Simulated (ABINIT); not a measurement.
Positron calculation of K (part 1 of 2)

System: K (Im-3m, 1 atom in the cell).
Method: Kohn-Sham DFT of a periodic cell, PBE, JTH PAW PBE v2.0, no spin polarisation (ABINIT 10.8.3).

The structure derives from a Materials Project entry.

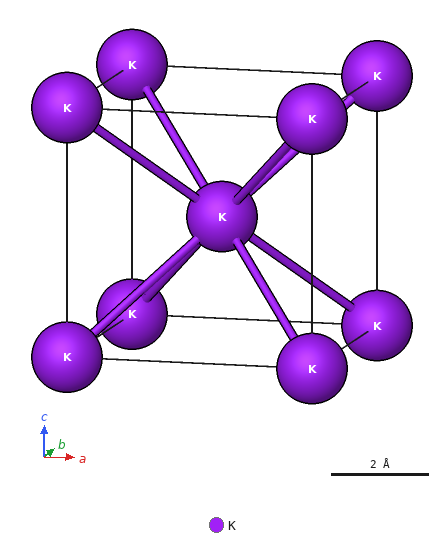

Figure 1. The structure as given in the input (ball-and-stick view of the cell 2 times as large as that of the calculation, set on its symmetry axes, seen slightly off an axis). An atom can appear more than once, as a periodic image. Near neighbours in the periodic cell (some may lie outside the picture): K has 8 K at 4.57 Å.

Input
```
# Datasets
ndtset 2

# Pseudopotentials
pp_dirpath "./"
pseudos "K.GGA_PBE-JTH.xml"

# Structure
acell 3*1.0
rprim
    -4.9899758070     4.9899758070     4.9899758070
     4.9899758070    -4.9899758070     4.9899758070
     4.9899758070     4.9899758070    -4.9899758070
ntypat 1
znucl 19
natom 1
typat 1
chkprim 0
chksymtnons 0
tolsym 1.0e-6
xred
            0.0            0.0            0.0

# Plane-wave basis
ecut 16.0
pawecutdg 32.0
ecutsm 0.5

# Exchange and correlation
ixc 11

# SCF cycle
nstep 80

# Output
iomode 3
prteig 0
prtebands 0
prtwf 0

# Dataset 1: electrons
kptopt1 1
ngkpt1 5 5 5
nshiftk1 1
shiftk1 0.0 0.0 0.0
nband1 9
occopt1 3
tsmear1 0.00734986
tolvrs1 1.0e-10
prtden1 1

# Dataset 2: positron in the electrons' density
positron2 1
ixcpositron2 1
getden2 1
kptopt2 0
nkpt2 1
kpt2 0.0 0.0 0.0
nband2 1
occopt2 2
occ2 1.0
posocc2 1.0
toldfe2 1.0e-7
nline2 10
nnsclo2 2
optforces2 0
optstress2 0
prtden2 0
```

Run on 1 thread of Arm Neoverse V1, 24 GiB of memory available, shared host.

Launched with:
```bash
abinit run.abi > log 2>&1
```

Log
```
.Version 10.8.3 of ABINIT
 DATASET    1 : space group Im -3 m (#229); Bravais cI (body-center cubic)
================================================================================
 Values of the parameters that define the memory need for DATASET  1.
     intxc =       0    ionmov =       0      iscf =      17    lmnmax =      13
     lnmax =       5     mgfft =      32  mpssoang =       3    mqgrid =    3001
     natom =       1  nloc_mem =       2    nspden =       1   nspinor =       1
    nsppol =       1      nsym =      48    n1xccc =       1    ntypat =       1
    occopt =       3   xclevel =       2
       mpw =        1538          nfft =       32768          nkpt =          10
 PAW method is used; the additional fine FFT grid is defined by:
   mgfftf=        45    nfftf =     91125
================================================================================
================================================================================

 DATASET    2 : space group Im -3 m (#229); Bravais cI (body-center cubic)
================================================================================
 Values of the parameters that define the memory need for DATASET  2.
     intxc =       0    ionmov =       0      iscf =      17    lmnmax =      13
     lnmax =       5     mgfft =      32  mpssoang =       3    mqgrid =    3001
     natom =       1  nloc_mem =       2    nspden =       1   nspinor =       1
    nsppol =       1      nsym =      48    n1xccc =       1    ntypat =       1
    occopt =       2   xclevel =       2
       mpw =         753          nfft =       32768          nkpt =           1
 PAW method is used; the additional fine FFT grid is defined by:
   mgfftf=        45    nfftf =     91125
================================================================================
================================================================================

--------------------------------------------------------------------------------
------------- Echo of variables that govern the present computation ------------
--------------------------------------------------------------------------------
 -outvars: echo values of preprocessed input variables --------
            acell      1.0000000000E+00  1.0000000000E+00  1.0000000000E+00 Bohr
              amu      3.90983000E+01
          chkprim           0
      chksymtnons           0
             ecut      1.60000000E+01 Hartree
           ecutsm      5.00000000E-01 Hartree
           getden1          0
           getden2          1
              ixc          11
           jdtset        1    2
           kptopt1          1
           kptopt2          0
         kptrlatt        5    0    0      0    5    0      0    0    5
          kptrlen1     4.32144581E+01
          kptrlen2     3.00000000E+01
            natom           1
            nband1          9
            nband2          1
           ndtset           2
            ngfft          32      32      32
          ngfftdg          45      45      45
             nkpt1         10
             nkpt2          1
            nline1          4
            nline2         10
           nnsclo1          0
           nnsclo2          2
            nstep          80
             nsym          48
           ntypat           1
           occopt1          3
           occopt2          2
        optforces1          2
        optforces2          0
        optstress1          1
        optstress2          0
        pawecutdg      3.20000000E+01 Hartree
         positron1          0
         positron2          1
           prtden1          1
           prtden2          0
        prtebands           0
           prteig           0
            prtwf           0
            rprim     -4.9899758070E+00  4.9899758070E+00  4.9899758070E+00
                       4.9899758070E+00 -4.9899758070E+00  4.9899758070E+00
                       4.9899758070E+00  4.9899758070E+00 -4.9899758070E+00
           shiftk1     0.00000000E+00  0.00000000E+00  0.00000000E+00
           shiftk2     5.00000000E-01  5.00000000E-01  5.00000000E-01
          spgroup         229
           toldfe1     0.00000000E+00 Hartree
           toldfe2     1.00000000E-07 Hartree
           tolsym      1.00000000E-06
           tolvrs1     1.00000000E-10
           tolvrs2     0.00000000E+00
           tsmear1     7.34986000E-03 Hartree
           tsmear2     1.00000000E-02 Hartree
            typat      1
           useylm           1
            znucl       19.00000

================================================================================

 chkinp: Checking input parameters for consistency, jdtset=   1.

 chkinp: Checking input parameters for consistency, jdtset=   2.

================================================================================
== DATASET  1 ==================================================================

--- !DatasetInfo
iteration_state: {dtset: 1, }
dimensions: {natom: 1, nkpt: 10, mband: 9, nsppol: 1, nspinor: 1, nspden: 1, mpw: 1538, }
cutoff_energies: {ecut:  16.0, pawecutdg:  32.0, }
electrons: {nelect:   9.00000000E+00, charge:   0.00000000E+00, occopt:   3.00000000E+00, tsmear:   7.34986000E-03, }
meta: {optdriver: 0, ionmov: 0, optcell: 0, iscf: 17, paral_kgb: 0, }
...

 Exchange-correlation functional for the present dataset will be:
  GGA: Perdew-Burke-Ernzerhof functional - ixc=11
  J.P.Perdew, K.Burke, M.Ernzerhof, PRL 77, 3865 (1996)

 Real(R)+Recip(G) space primitive vectors, cartesian coordinates (Bohr,Bohr^-1):
 R(1)= -4.9899758  4.9899758  4.9899758  G(1)=  0.0000000  0.1002009  0.1002009
 R(2)=  4.9899758 -4.9899758  4.9899758  G(2)=  0.1002009  0.0000000  0.1002009
 R(3)=  4.9899758  4.9899758 -4.9899758  G(3)=  0.1002009  0.1002009  0.0000000
 Unit cell volume ucvol=  4.9699877E+02 bohr^3
 Angles (23,13,12)=  1.09471221E+02  1.09471221E+02  1.09471221E+02 degrees

 Coarse grid specifications (used for wave-functions):

 getcut: wavevector=  0.0000  0.0000  0.0000  ngfft=  32  32  32
         ecut(hartree)=     16.000   => boxcut(ratio)=   2.05821

 Fine grid specifications (used for densities):

 getcut: wavevector=  0.0000  0.0000  0.0000  ngfft=  45  45  45
         ecut(hartree)=     32.000   => boxcut(ratio)=   2.00022

--- Pseudopotential description ------------------------------------------------
- pspini: atom type   1  psp file is ./K.GGA_PBE-JTH.xml
 Pseudopotential format is: paw10
 basis_size (lnmax)=  5 (lmn_size= 13), orbitals=   0   0   1   1   2
 Spheres core radius: rc_sph= 2.10865939
 Shapefunction is SIN type: shapef(r)=[sin(pi*r/rshp)/(pi*r/rshp)]**2
 Radius for shape functions =  2.00653367
 Compensation charge density is not taken into account in XC energy/potential

   1.15077056E+02                                ecore*ucvol(ha*bohr**3)
--------------------------------------------------------------------------------

================================================================================

--- !BeginCycle
iteration_state: {dtset: 1, }
solver: {iscf: 17, nstep: 80, nline: 4, wfoptalg: 10, }
tolerances: {tolvrs: 1.00E-10, }
...

     iter   Etot(hartree)      deltaE(h)  residm     nres2
 ETOT  1  -28.457148557639    -2.846E+01 7.830E-02 1.335E+00
 ETOT  2  -28.524211743173    -6.706E-02 1.621E-03 1.023E+00
 ETOT  3  -28.522179144020     2.033E-03 1.353E-04 3.020E-01
 ETOT  4  -28.521570578923     6.086E-04 2.561E-04 3.216E-02
 ETOT  5  -28.521555936982     1.464E-05 1.058E-04 1.378E-02
 ETOT  6  -28.521532240204     2.370E-05 1.746E-04 2.592E-03
 ETOT  7  -28.521526909069     5.331E-06 9.898E-05 2.352E-05
 ETOT  8  -28.521527315162    -4.061E-07 1.331E-04 3.627E-05
 ETOT  9  -28.521527214664     1.005E-07 1.175E-04 9.321E-07
 ETOT 10  -28.521527214311     3.526E-10 7.997E-05 4.939E-07
 ETOT 11  -28.521527214158     1.535E-10 1.275E-04 1.651E-07
 ETOT 12  -28.521527213956     2.020E-10 5.082E-05 1.291E-09
 ETOT 13  -28.521527213964    -7.972E-12 1.083E-04 4.802E-10
 ETOT 14  -28.521527213963     6.182E-13 3.792E-05 9.153E-12

 At SCF step   14       nres2   =  9.15E-12 < tolvrs=  1.00E-10 =>converged.

 Cartesian components of stress tensor (hartree/bohr^3)
  sigma(1 1)= -1.28519470E-06  sigma(3 2)=  0.00000000E+00
  sigma(2 2)= -1.28519470E-06  sigma(3 1)=  0.00000000E+00
  sigma(3 3)= -1.28519470E-06  sigma(2 1)=  0.00000000E+00

--- !ResultsGS
iteration_state: {dtset: 1, }
comment   : Summary of ground state results
lattice_vectors:
- [ -4.9899758,   4.9899758,   4.9899758, ]
- [  4.9899758,  -4.9899758,   4.9899758, ]
- [  4.9899758,   4.9899758,  -4.9899758, ]
lattice_lengths: [   8.64289,    8.64289,    8.64289, ]
lattice_angles: [109.471, 109.471, 109.471, ] # degrees, (23, 13, 12)
lattice_volume:   4.9699877E+02
convergence: {deltae:  6.182E-13, res2:  9.153E-12, residm:  3.792E-05, diffor: null, }
etotal    :  -2.85215272E+01
entropy   :   0.00000000E+00
fermie    :   3.85684396E-02
cartesian_stress_tensor: # hartree/bohr^3
- [ -1.28519470E-06,   0.00000000E+00,   0.00000000E+00, ]
- [  0.00000000E+00,  -1.28519470E-06,   0.00000000E+00, ]
- [  0.00000000E+00,   0.00000000E+00,  -1.28519470E-06, ]
pressure_GPa:   3.7812E-02
xred      :
- [  0.0000E+00,   0.0000E+00,   0.0000E+00,  K]
cartesian_forces: # hartree/bohr
- [ -0.00000000E+00,  -0.00000000E+00,  -0.00000000E+00, ]
force_length_stats: {min:   0.00000000E+00, max:   0.00000000E+00, mean:   0.00000000E+00, }
...

 Integrated electronic density in atomic spheres:
 ------------------------------------------------
 Atom  Sphere_radius  Integrated_density
    1        2.10866          7.14858848

================================================================================

 ----iterations are completed or convergence reached----

 Mean square residual over all n,k,spin=   64.784E-08; max=  37.917E-06
 reduced coordinates (array xred) for    1 atoms
       0.000000000000      0.000000000000      0.000000000000
 rms dE/dt=  0.0000E+00; max dE/dt=  0.0000E+00; dE/dt below (all hartree)
    1       0.000000000000      0.000000000000      0.000000000000

 cartesian coordinates (angstrom) at end:
    1      0.00000000000000     0.00000000000000     0.00000000000000

 cartesian forces (hartree/bohr) at end:
    1     -0.00000000000000    -0.00000000000000    -0.00000000000000
 frms,max,avg= 0.0000000E+00 0.0000000E+00   0.000E+00  0.000E+00  0.000E+00 h/b
```
